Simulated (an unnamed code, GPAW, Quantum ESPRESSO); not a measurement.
# ZrO2: valence-band photoemission, part 6 of 8

Wanted: projected DOS of ZrO2, weighted into photoemission and X-ray emission spectra, at several levels of theory.

unnamed code, Quantum ESPRESSO 7.5 and GPAW 26.7.0; DFT, LDA, plane-wave PAW, default files, scalar-relativistic (the session's first sound run).

So far. Step 3 (With PBEsol): At this level the gap is 3.32 eV on the path. Step 4 (The same cell in Quantum ESPRESSO): At this level the gap is 3.28 eV on the k-mesh of the self-consistent run, which can miss the band edges.

The database entry behind the starting cell differs from later determinations by our own check (about 0.5 % short), so it need not match the best structure at ambient conditions.

**7. Quantum ESPRESSO: bands**

Level of this step: DFT, LDA, plane waves, ultrasoft GBRV pseudopotentials, scalar-relativistic (Quantum ESPRESSO).

The bands are solved at chosen points on the fixed potential.

File bands.in:

```
&control
  calculation = 'bands'
  prefix = 'pes'
  outdir = './tmp'
  pseudo_dir = './pp'
  verbosity = 'high'
/
&system
  ibrav = 0
  nat = 3
  ntyp = 2
  ecutwfc = 40.0
  ecutrho = 200.0
  occupations = 'smearing'
  nbnd = 22
  smearing = 'fd'
  degauss = 0.00147
/
&electrons
  conv_thr = 3e-09
  mixing_beta = 0.5
  electron_maxstep = 120
  diago_full_acc = .true.
/
ATOMIC_SPECIES
Zr 91.2240 zr_lda_v1.uspp.F.UPF
O 15.9990 o_lda_v1.2.uspp.F.UPF
CELL_PARAMETERS angstrom
 0.000000000 2.535000000 2.535000000
 2.535000000 0.000000000 2.535000000
 2.535000000 2.535000000 0.000000000
ATOMIC_POSITIONS crystal
Zr 0.000000000 0.000000000 0.000000000
O 0.750000000 0.750000000 0.750000000
O 0.250000000 0.250000000 0.250000000
K_POINTS crystal
92
 0.00000000 0.00000000 0.00000000 1
 0.03333333 0.00000000 0.03333333 1
 0.06666667 0.00000000 0.06666667 1
 0.10000000 0.00000000 0.10000000 1
 0.13333333 0.00000000 0.13333333 1
 0.16666667 0.00000000 0.16666667 1
 ! [... 84 more points ...]
 0.50000000 0.01666667 0.51666667 1
 0.50000000 0.00000000 0.50000000 1
```

The run is started by

```sh
$ OMP_NUM_THREADS=1 mpirun -n 2 pw.x -nk 2 -in bands.in > bands.out
```

The log of the run:

```text
[banner, memory and clock lines left out]
Program PWSCF v.7.5 starts

          URL

     Atomic positions and unit cell read from directory:
     ./tmp/pes.save/

     Message from routine setup:
     using ibrav=0 with symmetry is DISCOURAGED, use correct ibrav instead

     G-vector sticks info

     bravais-lattice index     =            0
     lattice parameter (alat)  =       6.7747  a.u.
     unit-cell volume          =     219.8672 (a.u.)^3
     number of atoms/cell      =            3
     number of atomic types    =            2
     number of electrons       =        24.00
     number of Kohn-Sham states=           22
     kinetic-energy cutoff     =      40.0000  Ry
     charge density cutoff     =     200.0000  Ry
     Exchange-correlation= SLA  PZ   NOGX NOGC
                           (   1   1   0   0   0   0   0)

     celldm(1)=   6.774727  celldm(2)=   0.000000  celldm(3)=   0.000000
     celldm(4)=   0.000000  celldm(5)=   0.000000  celldm(6)=   0.000000

     crystal axes: (cart. coord. in units of alat)
               a(1) = (   0.000000   0.707107   0.707107 )
               a(2) = (   0.707107   0.000000   0.707107 )
               a(3) = (   0.707107   0.707107   0.000000 )

     reciprocal axes: (cart. coord. in units 2 pi/alat)
               b(1) = ( -0.707107  0.707107  0.707107 )
               b(2) = (  0.707107 -0.707107  0.707107 )
               b(3) = (  0.707107  0.707107 -0.707107 )

     PseudoPot. # 1 for Zr read from file:
     ./pp/zr_lda_v1.uspp.F.UPF
     Pseudo is Ultrasoft + core correction, Zval = 12.0
     Generated by new atomic code, or converted to UPF format
     Using radial grid of  887 points,  6 beta functions with:
                l(1) =   0
                l(2) =   0
                l(3) =   1
                l(4) =   1
                l(5) =   2
                l(6) =   2
     Q(r) pseudized with  6 coefficients,  rinner =    1.200   1.200   1.200
                                                       1.200   1.200

     PseudoPot. # 2 for O  read from file:
     ./pp/o_lda_v1.2.uspp.F.UPF
     Pseudo is Ultrasoft + core correction, Zval =  6.0
     Generated by new atomic code, or converted to UPF format
     Using radial grid of  737 points,  5 beta functions with:
                l(1) =   0
                l(2) =   0
                l(3) =   1
                l(4) =   1
                l(5) =   2
     Q(r) pseudized with  8 coefficients,  rinner =    0.900   0.900   0.900
                                                       0.900   0.900

     atomic species   valence    mass     pseudopotential
     Zr               12.00    91.22400     Zr( 1.00)
     O                 6.00    15.99900     O ( 1.00)

     48 Sym. Ops., with inversion, found

                                    s                        frac. trans.

      isym =  1     identity

 cryst.   s( 1) = (     1          0          0      )
                  (     0          1          0      )
                  (     0          0          1      )

 cart.    s( 1) = (  1.0000000 -0.0000000  0.0000000 )
                  ( -0.0000000  1.0000000  0.0000000 )
                  ( -0.0000000  0.0000000  1.0000000 )

      isym =  2     180 deg rotation - cart. axis [0,0,1]

 cryst.   s( 2) = (     0          1         -1      )
                  (     1          0         -1      )
                  (     0          0         -1      )

 cart.    s( 2) = ( -1.0000000  0.0000000  0.0000000 )
                  (  0.0000000 -1.0000000  0.0000000 )
                  (  0.0000000 -0.0000000  1.0000000 )

      isym =  3     180 deg rotation - cart. axis [0,1,0]

 cryst.   s( 3) = (     0         -1          1      )
                  (     0         -1          0      )
                  (     1         -1          0      )

 cart.    s( 3) = ( -1.0000000 -0.0000000 -0.0000000 )
                  (  0.0000000  1.0000000 -0.0000000 )
                  (  0.0000000  0.0000000 -1.0000000 )

      isym =  4     180 deg rotation - cart. axis [1,0,0]

 cryst.   s( 4) = (    -1          0          0      )
                  (    -1          0          1      )
                  (    -1          1          0      )

 cart.    s( 4) = (  1.0000000  0.0000000 -0.0000000 )
                  ( -0.0000000 -1.0000000 -0.0000000 )
                  ( -0.0000000 -0.0000000 -1.0000000 )

      isym =  5     180 deg rotation - cart. axis [1,1,0]

 cryst.   s( 5) = (    -1          0          1      )
[...]
cart.    s( 5) = ( -0.0000000  1.0000000 -0.0000000 )
[...]
isym =  6     180 deg rotation - cart. axis [1,-1,0]

 cryst.   s( 6) = (     0         -1          0      )
[...]
cart.    s( 6) = (  0.0000000 -1.0000000 -0.0000000 )
[...]
isym =  7      90 deg rotation - cart. axis [0,0,-1]

 cryst.   s( 7) = (     0          1          0      )
[...]
cart.    s( 7) = (  0.0000000  1.0000000  0.0000000 )
[...]
isym =  8      90 deg rotation - cart. axis [0,0,1]

 cryst.   s( 8) = (     1          0         -1      )
[...]
cart.    s( 8) = ( -0.0000000 -1.0000000  0.0000000 )
[...]
isym =  9     180 deg rotation - cart. axis [1,0,1]

 cryst.   s( 9) = (    -1          1          0      )
[...]
cart.    s( 9) = (  0.0000000  0.0000000  1.0000000 )
[...]
isym = 10     180 deg rotation - cart. axis [-1,0,1]

 cryst.   s(10) = (     0          0         -1      )
[...]
cart.    s(10) = ( -0.0000000  0.0000000 -1.0000000 )
[...]
isym = 11      90 deg rotation - cart. axis [0,1,0]

 cryst.   s(11) = (     0          0          1      )
[...]
cart.    s(11) = ( -0.0000000 -0.0000000  1.0000000 )
[...]
isym = 12      90 deg rotation - cart. axis [0,-1,0]

 cryst.   s(12) = (     1         -1          0      )
[...]
cart.    s(12) = (  0.0000000 -0.0000000 -1.0000000 )
[...]
isym = 13     180 deg rotation - cart. axis [0,1,1]

 cryst.   s(13) = (     1          0          0      )
[...]
cart.    s(13) = ( -1.0000000  0.0000000 -0.0000000 )
[...]
isym = 14     180 deg rotation - cart. axis [0,1,-1]

 cryst.   s(14) = (    -1          0          0      )
[...]
cart.    s(14) = ( -1.0000000 -0.0000000  0.0000000 )
[...]
isym = 15      90 deg rotation - cart. axis [-1,0,0]

 cryst.   s(15) = (     0         -1          1      )
[...]
negative rho (up, down):  6.490E-02 0.000E+00
     Starting wfcs are   21 randomized atomic wfcs +    1 random wfcs

     Band Structure Calculation
     Davidson diagonalization with overlap

     Computing kpt #:     1  of    46 on this pool

     Computing kpt #:     2  of    46 on this pool

     Computing kpt #:     3  of    46 on this pool

     Computing kpt #:     4  of    46 on this pool

     Computing kpt #:     5  of    46 on this pool

     Computing kpt #:     6  of    46 on this pool

     Computing kpt #:     7  of    46 on this pool

     Computing kpt #:     8  of    46 on this pool

     Computing kpt #:     9  of    46 on this pool

     Computing kpt #:    10  of    46 on this pool

     Computing kpt #:    11  of    46 on this pool

     Computing kpt #:    12  of    46 on this pool

     Computing kpt #:    13  of    46 on this pool

     Computing kpt #:    14  of    46 on this pool

     Computing kpt #:    15  of    46 on this pool

     Computing kpt #:    16  of    46 on this pool

[...]
Computing kpt #:    39  of    46 on this pool

     Computing kpt #:    40  of    46 on this pool

     Computing kpt #:    41  of    46 on this pool

     Computing kpt #:    42  of    46 on this pool

     Computing kpt #:    43  of    46 on this pool

     Computing kpt #:    44  of    46 on this pool

     Computing kpt #:    45  of    46 on this pool

     Computing kpt #:    46  of    46 on this pool

     ethr =  1.25E-11,  avg # of iterations = 31.4

     End of band structure calculation

          k = 0.0000 0.0000 0.0000 (   941 PWs)   bands (ev):

   -35.7418 -13.6263 -13.6263 -13.6263  -5.8942  -3.1611   6.7280   6.7280
     6.7280  11.5338  11.5338  11.5338  15.3648  15.3648  18.5547  21.6310
    21.6310  21.6310  26.2466  26.2466  26.2466  34.6806

          k = 0.0000 0.0471-0.0000 (   941 PWs)   bands (ev):

   -35.7410 -13.6366 -13.6285 -13.6285  -5.8707  -3.1791   6.7417   6.7417
     6.7754  11.4226  11.5379  11.5379  15.3778  15.4191  18.6108  21.5826
    21.5826  21.6098  26.2169  26.2947  26.2947  34.7910

          k = 0.0000 0.0943-0.0000 (   933 PWs)   bands (ev):

   -35.7388 -13.6667 -13.6347 -13.6347  -5.8012  -3.2317   6.7824   6.7824
     6.9155  11.1172  11.5488  11.5488  15.4163  15.5585  18.7714  21.4456
    21.4456  21.5458  26.1426  26.4317  26.4317  35.0795

          k =-0.0000 0.1414 0.0000 (   937 PWs)   bands (ev):

   -35.7352 -13.7145 -13.6449 -13.6449  -5.6887  -3.3146   6.8503   6.8503
     7.1433  10.6774  11.5633  11.5633  15.4796  15.7359  19.0144  21.2408
    21.2408  21.4381  26.0604  26.6390  26.6390  34.8666

          k =-0.0000 0.1886 0.0000 (   937 PWs)   bands (ev):

   -35.7304 -13.7770 -13.6585 -13.6585  -5.5379  -3.4217   6.9448   6.9448
     7.4508  10.1597  11.5762  11.5762  15.5661  15.9121  19.3118  20.9936
    20.9936  21.2855  26.0139  26.8944  26.8944  34.2007

          k = 0.0000 0.2357-0.0000 (   929 PWs)   bands (ev):

   -35.7246 -13.8502 -13.6748 -13.6748  -5.3549  -3.5459   7.0656   7.0656
     7.8284   9.6056  11.5806  11.5806  15.6734  16.0621  19.6402  20.7283
    20.7283  21.0870  26.0383  27.1770  27.1770  33.4908

          k =-0.0000 0.2828 0.0000 (   942 PWs)   bands (ev):

   -35.7181 -13.9302 -13.6932 -13.6932  -5.1469  -3.6799   7.2117   7.2117
     8.2650   9.0434  11.5687  11.5687  15.7987  16.1700  19.9906  20.4658
    20.4658  20.8421  26.1503  27.4688  27.4688  32.7730

          k =-0.0000 0.3300 0.0000 (   950 PWs)   bands (ev):

   -35.7111 -14.0129 -13.7129 -13.7129  -4.9218  -3.8168   7.3818   7.3818
     8.4932   8.7488  11.5329  11.5329  15.9379  16.2259  20.2226  20.2226
    20.3701  20.5519  26.3458  27.7548  27.7548  32.0731

          k = 0.0000 0.3771-0.0000 (   950 PWs)   bands (ev):

[...]
20.2197  20.7945  26.6033  28.0224  28.0224  31.4102

          k = 0.0000 0.4243-0.0000 (   938 PWs)   bands (ev):

[...]
19.8524  21.2791  26.8923  28.2609  28.2609  30.7995

          k = 0.0000 0.4714-0.0000 (   950 PWs)   bands (ev):

[...]
19.7027  21.8327  27.1790  28.4627  28.4627  30.2544

          k =-0.0000 0.5185 0.0000 (   950 PWs)   bands (ev):

[...]
19.6070  22.4575  27.4258  28.6237  28.6237  29.6005

          k =-0.0000 0.5657 0.0000 (   942 PWs)   bands (ev):

[...]
19.5436  23.1509  27.5552  28.7199  28.7433  28.7433

          k =-0.0000 0.6128 0.0000 (   950 PWs)   bands (ev):

[...]
19.5055  23.9072  27.2490  28.2318  28.8242  28.8242

          k = 0.0000 0.6600-0.0000 (   942 PWs)   bands (ev):

[...]
19.4859  24.7175  26.4563  28.1930  28.8704  28.8704

          k = 0.0000 0.7071 0.0000 (   950 PWs)   bands (ev):

[...]
19.4800  25.4940  25.6605  28.2054  28.8852  28.8852

          k = 0.0118 0.7071 0.0118 (   942 PWs)   bands (ev):

[...]
k = 0.0236 0.7071 0.0236 (   942 PWs)   bands (ev):

[...]
k = 0.0354 0.7071 0.0354 (   950 PWs)   bands (ev):

[...]
k = 0.0471 0.7071 0.0471 (   950 PWs)   bands (ev):

[...]
k = 0.0589 0.7071 0.0589 (   950 PWs)   bands (ev):

[...]
k = 0.0707 0.7071 0.0707 (   954 PWs)   bands (ev):

[...]
k = 0.0825 0.7071 0.0825 (   954 PWs)   bands (ev):

[...]
k = 0.0943 0.7071 0.0943 (   952 PWs)   bands (ev):

[...]
k = 0.1061 0.7071 0.1061 (   952 PWs)   bands (ev):

[...]
k = 0.1179 0.7071 0.1179 (   948 PWs)   bands (ev):

[...]
k = 0.1296 0.7071 0.1296 (   951 PWs)   bands (ev):

[...]
k = 0.1414 0.7071 0.1414 (   951 PWs)   bands (ev):

[...]
k = 0.1532 0.7071 0.1532 (   951 PWs)   bands (ev):

[...]
k = 0.1650 0.7071 0.1650 (   951 PWs)   bands (ev):

[...]
k = 0.4596 0.4596-0.0000 (   945 PWs)   bands (ev):

[...]
k = 0.4243 0.4243-0.0000 (   945 PWs)   bands (ev):

[...]
k = 0.2121 0.2121-0.0000 (   933 PWs)   bands (ev):

[...]
k = 0.1061 0.1061-0.0000 (   933 PWs)   bands (ev):

[...]
21.4715  21.4715  26.0448  26.5689  26.5689  35.3768

          k = 0.0943 0.0943 0.0943 (   932 PWs)   bands (ev):

[...]
21.3633  21.3633  25.8976  26.8114  26.8114  35.0970

          k = 0.1179 0.1179 0.1179 (   923 PWs)   bands (ev):

[...]
21.2423  21.2423  25.7230  27.1146  27.1146  34.7173

          k = 0.1414 0.1414 0.1414 (   926 PWs)   bands (ev):

[...]
21.1184  21.1184  25.5356  27.4739  27.4739  34.3330

          k = 0.1650 0.1650 0.1650 (   932 PWs)   bands (ev):

[...]
8.0376  10.5166  10.7972  10.7972  16.0614  16.0614  19.0033  21.0016
    21.0016  21.0687  25.3584  27.8842  27.8842  33.9659

          k = 0.1886 0.1886 0.1886 (   941 PWs)   bands (ev):

   -35.7133 -14.0557 -13.6689 -13.6689  -5.1060  -3.6571   7.3128   7.3128
     8.3303  10.3196  10.6821  10.6821  16.1315  16.1315  18.7957  20.9001
    20.9001  21.2574  25.2239  28.3390  28.3390  33.6320

          k = 0.2121 0.2121 0.2121 (   938 PWs)   bands (ev):

   -35.7080 -14.1284 -13.6767 -13.6767  -5.0047  -3.6869   7.4195   7.4195
     8.6104  10.1362  10.5873  10.5873  16.1671  16.1671  18.5961  20.8194
    20.8194  21.3971  25.1694  28.8296  28.8296  33.3447

          k = 0.2357 0.2357 0.2357 (   926 PWs)   bands (ev):

   -35.7031 -14.1947 -13.6840 -13.6840  -4.9344  -3.6857   7.5169   7.5169
     8.8650   9.9718  10.5152  10.5152  16.1703  16.1703  18.4392  20.7613
    20.7613  21.4349  25.2207  29.3424  29.3424  33.1171

          k = 0.2593 0.2593 0.2593 (   938 PWs)   bands (ev):

   -35.6987 -14.2523 -13.6905 -13.6905  -4.8948  -3.6581   7.6003   7.6003
[... further rows ...]
```

Numbers from this step:

| Item | Value |
| --- | --- |
| gap on the path | 3.284 eV |
| least direct gap on the path | 3.704 eV |

The electronic bands at the labelled points (eV, zero at the valence-band maximum; v1 is the highest filled band, c1 the lowest empty one):

```
    point     v4     v3     v2     v1    c1    c2    c3
        Γ  -5.35  -0.55  -0.55  -0.55  3.28  3.28  6.47
        X  -3.20  -1.54  -1.54   0.00  3.70  4.73  5.99
        U  -3.14  -2.26  -1.23  -0.34  3.97  4.74  6.30
jump to K  -3.14  -2.26  -1.23  -0.34  3.97  4.74  6.30
        Γ  -5.35  -0.55  -0.55  -0.55  3.28  3.28  6.47
        L  -2.59  -2.52  -1.67  -1.67  3.96  3.96  6.25
        W  -2.42  -2.42  -1.40  -0.21  4.40  4.56  6.42
        X  -3.20  -1.54  -1.54   0.00  3.70  4.73  5.99
```

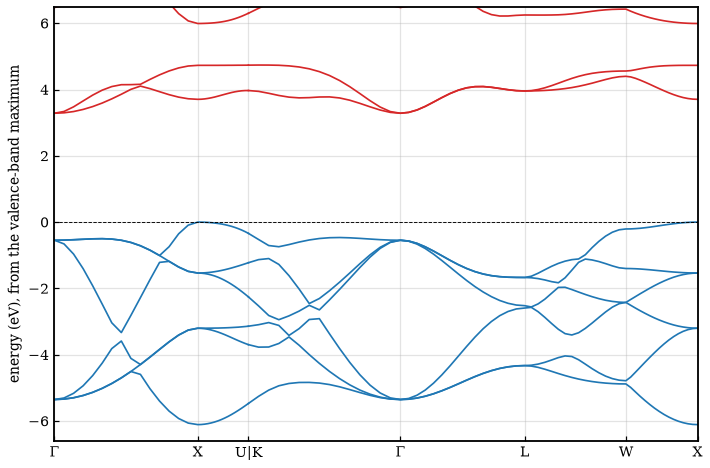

Electronic bands along the path; lines of filled and empty bands in two colours.

At this level the gap is 3.28 eV on the path.

On this path the gap is indirect, 3.28 eV, with the valence top at X and the conduction bottom at Γ. The least direct gap is 3.70 eV.

(Part 6 of 8 ends here.)

[Logs are printed without paths, hosts, clocks, repeated set-up lines and the standing remarks that a program may print on its own settings, such as how far it seeks lower states.]

[Hosts, paths, dates, database ids (printed as entryN), source tags and the programs' standing remarks are cut or masked in the printed files.]

[Maps of the electrostatic potential energy from the unnamed code leave out the sawtooth potential of an applied field or a dipole correction, so their vacuum need not be flat; work functions include it.]

[Peak lists hold at most the 14 tallest peaks of each spectrum; further lines can be left out.]
